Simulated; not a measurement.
## Single-point calculation of PtSe2

- system: PtSe2 (slab, 3 atoms in the cell)
- method: DFT PBE, scalar-relativistic, plane waves, PAW; levels and slopes on a dense k mesh at the converged density, no spin polarisation

The structure derives from an entry of the Crystallography Open Database. Figures and captions count atoms from 1; the log counts them from 0 in places.

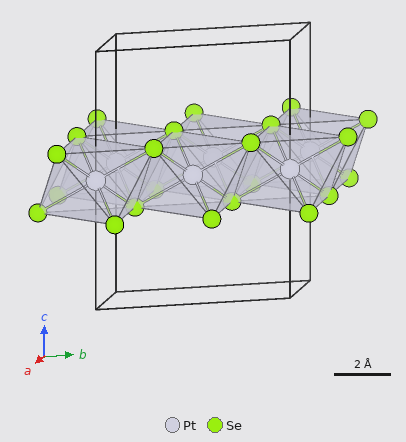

Figure 1. The structure (polyhedral view of the 1 × 2 repeat of the cell, with the vacuum cut short, seen slightly off an axis; polyhedra are completed across the faces of the cell).

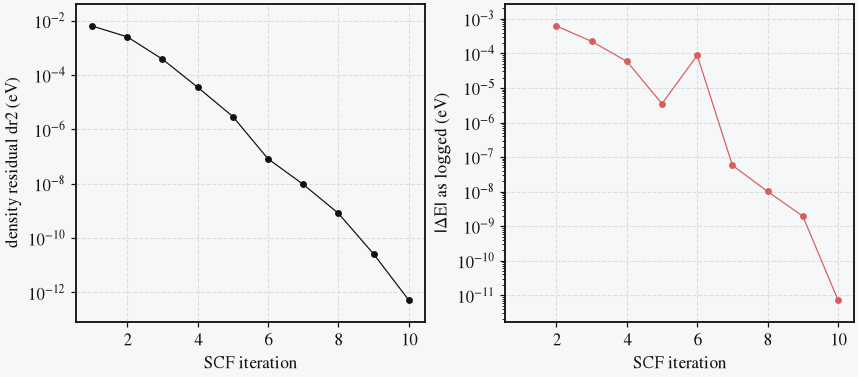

Figure 2. Convergence of the self-consistent field: density residual dr2 and size of the energy change against the SCF iteration. The residual falls at every step.

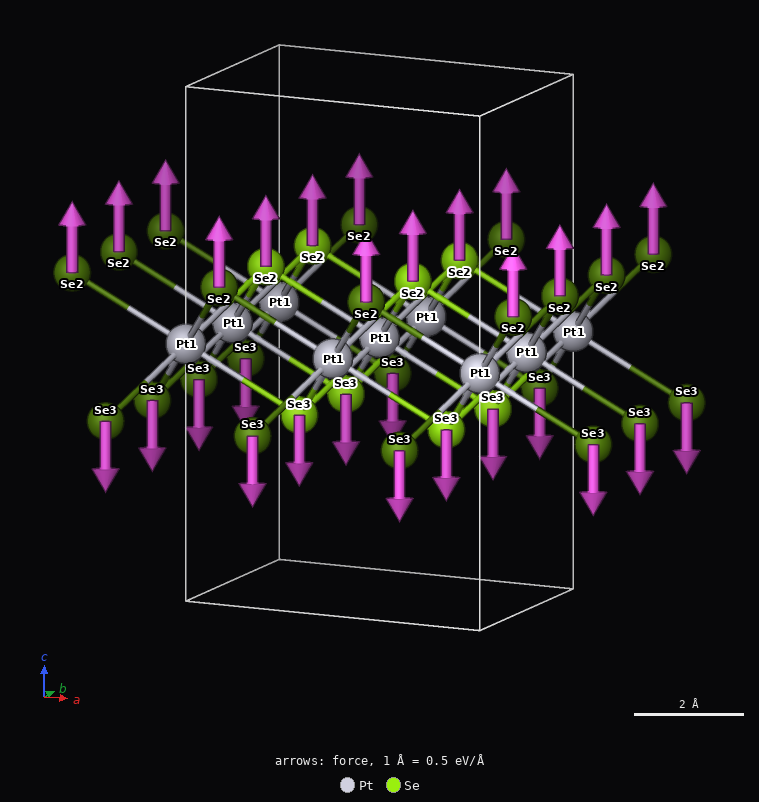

Figure 3. Forces on the atoms as pink arrows (ball-and-stick view of the 2 × 2 repeat of the cell, with the vacuum cut short, seen slightly off an axis; neighbours outside the cell are drawn fainter; atoms are numbered from 1 in the order of the input). The largest act on Se2, Se3 (0.67 eV/Å). The geometry is not a stationary point of this energy.

The input that produced these results follows, with the program's output.

Input
```yaml
crystal:
  lattice:
    - [3.7240006, 0.0, 0.0]
    - [-1.8620003, 3.22507913, 0.0]
    - [0.0, 0.0, 15.531]
  atoms:
    - { symbol: Pt, position: [0.0, 0.0, 0.5] }
    - { symbol: Se, position: [0.33333333, 0.66666667, 0.5814822] }
    - { symbol: Se, position: [0.66666667, 0.33333333, 0.4185178] }
basis:
  ecutwfc: 420
kpoints:
  mp_grid: { grid: [24, 24, 1] }
hamiltonian:
  xc: pbe
scf:
  occupations: { method: gaussian, width: 0.05 }
output:
  forces: true
  eigenvalues: true
  eigenstates:
    nscf_kmesh: { grid: [54, 54, 1] }
    top_band: c6
    de_dk: true
    localisation: true
checkpoint:
  write: ck
  compress: false
  write_wavefunctions: false
  write_every: 100000
```

Launched with:
```bash
dft run input.yaml --threads 1 --pin off --max-ram 3072MiB --backend cpu --events-out ev --progress --plain --runs-dir out
```

The program's output
```
Engine: dft, x86_64-unknown-linux-gnu
Pseudopotentials: kind: paw
Pseudopotential: Pt, paw, valence charge 18, recommended cutoff 420 eV (normal), Pt.paw
Pseudopotential: Se, paw, valence charge 16, recommended cutoff 420 eV (normal), Se.paw
Functional definition: PBE
  parameter kappa = 0.804
  parameter beta = 0.06672455060314922
  exchange = pbe_x(kappa = kappa, mu = beta*pi^2/3)
  correlation = pbe_c(beta = beta)
Crystal: 3 atoms, lattice volume = 186.530 Å³
Basis set: ecut = 420 eV, 3651 PW (Γ), exchange–correlation on 50×50×216 points (8 copies of the dense FFT grid, shifted against one another)
Bands: 30, of which v1, the nominal top of the filled ones, is band 25 counted from 1 (24 counted from 0)
Symmetry: 12 space group operations
Space group: P-3m1 (ITA 164), of the structure as read, at distance tolerance 5.7e-5 Å
k-points: 61 of 576
Non-local potential: Pt, projectors of the file, l = 0: 3, l = 1: 2, l = 2: 2, l = 3: 1
Non-local potential: Se, projectors of the file, l = 0: 2, l = 1: 2, l = 2: 3, l = 3: 1
PAW form: soft (Blöchl's): semilocal exchange-correlation on the pseudo side does not see the compensation charge
PAW one-centre angular grid: Pt, 590 points (default); XC on 64 Gauss nodes
PAW one-centre angular grid: Se, 590 points (default); XC on 64 Gauss nodes
Initial density: superposition of atomic densities (neutral atoms: chi_scale 0, normalization atom), corrected by the library's trained network
Initial wavefunctions: pseudopotential atomic-orbital guess
Functional: x = pbe(κ = 0.804, μ = 0.2195149727645171), c = pbe(β = 0.06672455060314922)
SCF iter   1: F=—  HF=-23462.320738 eV  |F-HF|=—  |Δ(HF+E_count)|=         —  Δρ=1.87e-3  dr2=6.38e-3  ethr=1.77e-3  ⟨swp⟩=8.1  Hψ=8465  notcnv=0
preconditioner: auto → Resta (q_TF=auto, 2.191 Å⁻¹)  ε∞=2.8  [insulator: Δε(μ)=1.426 eV  Ē_g=9.526 eV  σ=0.050 eV  W_gap=1.00  n_scr=40 (ndim 8)  ℏωp=12.8 eV  f_vac=0.640  D(μ)=0.00/eV (n_scr^D=0)  ε∞_Penn≈2.8  vacuum switching on, ρ_ref=6.6e-3 e/Å³]
SCF iter   2: F=—  HF=-23462.320118 eV  |F-HF|=—  |Δ(HF+E_count)|=   6.20e-4  Δρ=9.75e-4  dr2=2.55e-3  ethr=1.28e-5  ⟨swp⟩=2.1  Hψ=3425  notcnv=0  defer=53
SCF iter   3: F=—  HF=-23462.319896 eV  |F-HF|=—  |Δ(HF+E_count)|=   2.22e-4  Δρ=5.19e-4  dr2=3.84e-4  ethr=5.10e-6  ⟨swp⟩=2.0  Hψ=2262  notcnv=0  defer=53
SCF iter   4: F=—  HF=-23462.319955 eV  |F-HF|=—  |Δ(HF+E_count)|=   5.88e-5  Δρ=1.50e-4  dr2=3.56e-5  ethr=7.68e-7  ⟨swp⟩=2.0  Hψ=2544  notcnv=0  defer=53
SCF iter   5: F=—  HF=-23462.319952 eV  |F-HF|=—  |Δ(HF+E_count)|=   3.49e-6  Δρ=3.80e-5  dr2=2.98e-6  ethr=7.13e-8  ⟨swp⟩=2.0  Hψ=2432  notcnv=0  defer=53
SCF iter   6: F=—  HF=-23462.320039 eV  |F-HF|=—  |Δ(HF+E_count)|=   8.78e-5  Δρ=5.46e-6  dr2=8.27e-8  ethr=5.97e-9  ⟨swp⟩=2.0  Hψ=2446  notcnv=0  defer=59
SCF iter   7: F=—  HF=-23462.320039 eV  |F-HF|=—  |Δ(HF+E_count)|=   5.77e-8  Δρ=1.77e-6  dr2=9.48e-9  ethr=1.65e-10  ⟨swp⟩=2.0  Hψ=3056  notcnv=0  defer=60
SCF iter   8: F=—  HF=-23462.320039 eV  |F-HF|=—  |Δ(HF+E_count)|=   1.01e-8  Δρ=6.80e-7  dr2=8.16e-10  ethr=1.90e-11  ⟨swp⟩=2.0  Hψ=3053  notcnv=0  defer=60
SCF iter   9: F=—  HF=-23462.320039 eV  |F-HF|=—  |Δ(HF+E_count)|=   1.95e-9  Δρ=1.08e-7  dr2=2.60e-11  ethr=1.63e-12  ⟨swp⟩=2.0  Hψ=2443  notcnv=0  defer=60
SCF iter  10: F=-23462.320039 eV  HF=-23462.320039 eV  |F-HF|=1.82e-11  |Δ(HF+E_count)|=  7.28e-12  Δρ=1.91e-8  dr2=5.24e-13  ethr=1.00e-12  ⟨swp⟩=13.1  Hψ=9605  notcnv=0
SCF 1 converged in 10 iterations: F = -23462.320039 eV  dr2 = 5.24e-13
  greatest PAW one-centre occupation: 1.000 electrons in one spin orbital (limit 2), on the Pt atom at site 0 (counted from 0), in its partial waves of l = 0
NSCF: frozen V_eff on 271 k-points
SCF converged after 10 iterations
Free energy (F): -23462.320039 eV
Harris-Foulkes:  -23462.320039 eV  (|F-HF|=1.82e-11)
Internal energy: -23462.320039 eV  (E = F + TS)
E sigma→0 (E₀):  -23462.320039 eV
Fermi energy:    0.867174 eV
--- Per-component energies (eV) ---
  E_band       = -1559.103922
  E_kinetic    = 875.034241
  E_local      = -33957.300880  (includes V_loc(G=0)·N_el)
  E_nonlocal   = -991.088434
  E_hartree    = 16433.369250
  E_xc         = -470.529271
  E_vxc        = -499.618339  (∫ρ·V_xc dr)
  E_paw        = -13277.668377  (= ΣΔE_a)
  E_vpaw       = 147.131996  (= ΣTr[D̂ρ^β])
  E_aug_tail   = -0.000984  (compensation charges beyond the density's cutoff)
  E_ewald      = 7925.864415
  E_smearing   = -0.000000  (= −TS)
  E_closure    = -0.000000  (closes the sum)
  Σ components = -23462.320039   (vs F -23462.320039, Δ=0.00e0)
--- Forces (eV/Å), atoms counted from 1 ---
  atom   1  Pt     0.00000000     0.00000000     0.00000000
  atom   2  Se     0.00000000     0.00000000     0.66931803
  atom   3  Se     0.00000000    -0.00000000    -0.66931803
  max |Σ_I F_I| component: 0.00e0 eV/Å
--- Band table (eV; the first three rows and the last of 61) ---
  k-point 0: bands = ["-98.3739", "-52.6246", "-52.6246", "-52.5144", "-47.2350", "-47.2350", "-47.2329", "-47.2329", "-47.1958", "-47.1958", "-47.1922", "-47.1922", "-47.1790", "-47.1786", "-14.0829", "-12.0664", "-5.2172", "-5.2172", "-5.0154", "-2.8283", "-2.8283", "-1.0229", "-0.4310", "0.0711", "0.0711", "3.2376", "3.2376", "4.7084", "5.3939", "5.8828"]
  k-point 1: bands = ["-98.3739", "-52.6247", "-52.6246", "-52.5144", "-47.2350", "-47.2350", "-47.2329", "-47.2329", "-47.1958", "-47.1958", "-47.1923", "-47.1922", "-47.1790", "-47.1786", "-14.0635", "-12.0694", "-5.2181", "-5.2046", "-4.9971", "-2.8537", "-2.8438", "-1.1016", "-0.3944", "0.0684", "0.0729", "3.0872", "3.2041", "4.7734", "5.4646", "5.9811"]
  k-point 2: bands = ["-98.3739", "-52.6252", "-52.6248", "-52.5144", "-47.2349", "-47.2349", "-47.2330", "-47.2329", "-47.1957", "-47.1957", "-47.1924", "-47.1923", "-47.1790", "-47.1786", "-14.0056", "-12.0784", "-5.2195", "-5.1680", "-4.9432", "-2.9341", "-2.8865", "-1.3076", "-0.2919", "0.0546", "0.0718", "2.7220", "3.1158", "4.9488", "5.6001", "6.2429"]
  k-point 60: bands = ["-98.3737", "-52.6318", "-52.6318", "-52.5137", "-47.2346", "-47.2341", "-47.2341", "-47.2327", "-47.1962", "-47.1936", "-47.1936", "-47.1927", "-47.1785", "-47.1785", "-12.3340", "-12.3340", "-5.3103", "-4.9028", "-4.9028", "-3.3737", "-3.3737", "-2.5144", "-2.0928", "-0.8807", "-0.8807", "2.0278", "2.0278", "6.4712", "8.4085", "8.4085"]
```

Results in brief

- outcome: converged
- electrons treated: 50
- free energy: −23462.3200 eV
- Fermi energy: 0.867 eV
- gap on the k-point mesh: 1.41 eV
- largest force (length of the vector): 0.669 eV/Å
- hardware: 1 thread of Intel Xeon (Sapphire Rapids), 16 GiB of memory available, shared host
- wall time: 51 s
- peak memory: 0.96 GiB

Spin–orbit coupling is left out, which matters for Pt.
